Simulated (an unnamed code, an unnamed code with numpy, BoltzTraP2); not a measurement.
# What limits the mobility in WS2 (Tungstenite), part 2 of 2

Wanted: Fröhlich constants, polaron energies and a first estimate of mobilities in WS2 (Tungstenite).

unnamed code; DFT PBEsol, scalar-relativistic, plane waves, PAW.

So far. Step 4 (Deformation potentials): One per cent more volume, by uniform scaling, moves the gap of 1.00 eV by +15 meV. Step 5 (Linear response at Γ): The ions add only 0.05 to the dielectric constant, as the Born charges are small.

The database entry behind the starting cell differs from later determinations by our own check (an axis about 1.4 % long against later determinations), so it need not match the best structure at ambient conditions.

### 6. Models fed with these numbers (continued)

300 K, model. Mobility against carriers; values in cm²/Vs:

```
carriers (cm^-3)  electron, mobility  hole, mobility
          1.0e15                2430            1050
          1.0e16                2030             942
          1.0e17                1240             669
          1.0e18                 516             334
          1.0e19                 203             141
          1.0e20                 146            66.5
```

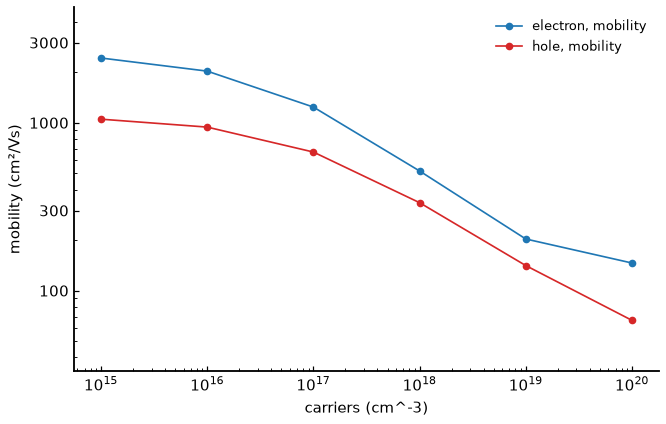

Mobility against carriers.

Models at n = N_ionised = 1e16 cm^-3; no intervalley or optical deformation scattering. Table of electron mobility by temperature; values in cm²/Vs:

```
temperature (K)  Hellwarth polaron  acoustic  polar optical  impurity  total
            100              2.6e5     15400          1.2e6      9650   4360
            150              59500      8360          1.9e5     15500   3760
            200              29500      5430          66600     22000   3040
            300              14800      2960          22400     36300   2030
            400              10500      1920          13000     52100   1440
            500               8400      1370           9480     69200   1090
            700               6380       830           6770     1.1e5    697
```

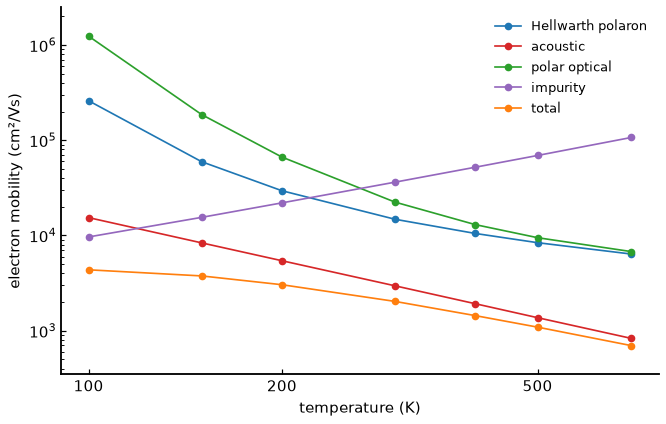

Electron mobility against temperature.

Models at n = N_ionised = 1e16 cm^-3; no intervalley or optical deformation scattering. Table of hole mobility by temperature; values in cm²/Vs:

```
temperature (K)  Hellwarth polaron  acoustic  polar optical  impurity  total
            100              1.9e5      6120          9.0e5      8380   2570
            150              43000      3330          1.3e5     13600   1990
            200              21300      2170          48100     19200   1510
            300              10700      1180          16200     31800    942
            400               7570       766           9370     45800    648
            500               6070       548           6850     60900    479
            700               4610       331           4890     93900    299
```

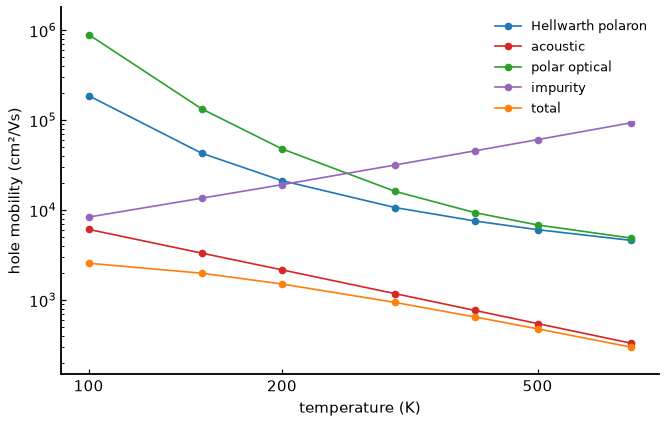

Hole mobility against temperature.

Formulas: α = (e²/4πε₀ħ)(1/ε∞ − 1/ε₀)√(m/2ħω) with the density-of-states mass of one valley; Feynman's variational v and w at temperature (Ōsaka), with Hellwarth's mobility on the conductivity mass; acoustic rate ∝ D² kT g(E)/C; Brooks–Herring impurities; elastic rates added at each energy, and the polar term solved with its in-scattering on Rode's ladder of energies E ± ħω; hydrogenic level 13.6 eV · m/ε₀² on the conductivity mass.

The models took:

| Property | Result |
| --- | --- |
| masses from | DFT PBEsol, scalar-relativistic, plane waves, PAW  |
| coupling from | DFT PBEsol, scalar-relativistic, plane waves, PAW  |
| ε∞ | 11.15  |
| ε static | 11.19  |
| LO energy | 46.78 meV, effective (Hellwarth-Biaggio B) |
| longitudinal modulus | 161.1 GPa |
| potential reference | deepest semicore band  |
| electron DOS mass | 0.547 m_e, one valley and band |
| electron conductivity mass | 0.546 m_e |
| electron valleys or bands | 6  |
| electron deformation potential | 3.88 eV (0.5 at least) |
| hole DOS mass | 0.683 m_e, one valley and band |
| hole conductivity mass | 0.677 m_e |
| hole valleys or bands | 1  |
| hole deformation potential | 4.68 eV (0.5 at least) |

### 7. Summary of results

| Property | Result |
| --- | --- |
| electron polaron | α = 0.00484, binding 0.228 meV, Hellwarth mobility (polar modes) 14800 cm²/Vs at 300 K |
| hole polaron | α = 0.00541, binding 0.254 meV, Hellwarth mobility (polar modes) 10700 cm²/Vs at 300 K |
| electron mobility, model, 300 K, 1e17 cm⁻³ | 1240 cm²/Vs |
| hole mobility, model, 300 K, 1e17 cm⁻³ | 669 cm²/Vs |
| electron hydrogenic level | 59.3 meV, effective-mass donor or acceptor, conductivity mass and static constant |
| electron bohr radius | 10.8 Å |
| Fröhlich estimate of the gap shift | -0.5 meV, zero-point, weak-coupling estimate |

In words: Both carriers couple weakly to the polar modes (α under 1), and a band picture holds. Two models stand side by side: the polaron model dresses the carrier and counts polar modes alone, while the relaxation-time model keeps the bare mass and adds acoustic and impurity scattering, so their mobilities need not agree. Hellwarth's formula also reads low where kT is well under the phonon energy, by about 3kT/2ħω. For electrons at 300 K and 1e16 cm⁻³ the acoustic scattering limits the model's mobility. For holes at 300 K and 1e16 cm⁻³ the acoustic scattering limits the model's mobility. The pressure coefficient in the table follows from the strain along each axis, since pressure strains this cell unevenly. These are closed-form models on parabolic, isotropic bands, good for trends. They leave out intervalley, optical deformation and piezoelectric scattering, so where polar coupling is weak the mobilities can be several times too high, for holes up to ten times. The order of the valleys is fragile: by their volume potentials in PBEsol the K valley drops below the Γ–K at 0.52 valley at a volume change of about +1.3 %. Semilocal functionals usually give gaps that are too small, and light masses that are too light along with them. Spin–orbit coupling is left out, which can shift and split bands of the heavier elements. The cell is held at the given size, where this functional leaves a pressure of -1.9 GPa; gaps, masses and elastic constants belong to that cell. If the crystal is layered, the relaxed spacing and all that follows from it lack the dispersion forces that bind the layers. Below cubic symmetry pressure strains the axes unequally, so the pressure coefficient is built from the potentials along the axes and differs from −a/B.

Computed beside measured:

| quantity | measured | PBEsol |
| --- | --- | --- |
| Raman mode, A1g (out-of-plane) (cm⁻¹) | 421 | 415 (-1.4 %) |

Measured values from arxiv:1208.1325 (2012).

Verdict: The Raman mode is off by -1.4 %: good agreement. The grades are ours: good and fair within 3 and 7 % for the Raman mode. 1 further measured lines are left out: they lack a usable label, or no computed mode of their label or degeneracy could be paired (by label, or within 15 % without labels). For Raman mode the calculation has a static lattice, without zero-point motion or thermal motion (measured at up to 300 K).

Measured cost of this study's runs, whether or not they are used above (unnamed code, PBEsol, WS2, 6 atoms, k-mesh 12×12×4, cutoff 420 eV), all on 4 threads of AMD EPYC 9R45 (Zen 5), shared host:

| run | wall time |
| --- | --- |
| relaxation of atoms | 3.8 s |
| SCF and states at listed k-points, from a saved state | 3.5 s |
| DFPT phonons | 75 s |

Each time is that of one step. Some steps read the files of earlier runs, which need not all be listed here.

[Launcher and loader lines and one remark on files are left out of these logs.]

[Logs are printed without paths, hosts, clocks, repeated set-up lines and the standing remarks that a program may print on its own settings, such as how far it seeks lower states.]

[Hosts, paths, dates, database ids (printed as entryN), source tags and the programs' standing remarks are cut or masked in the printed files.]
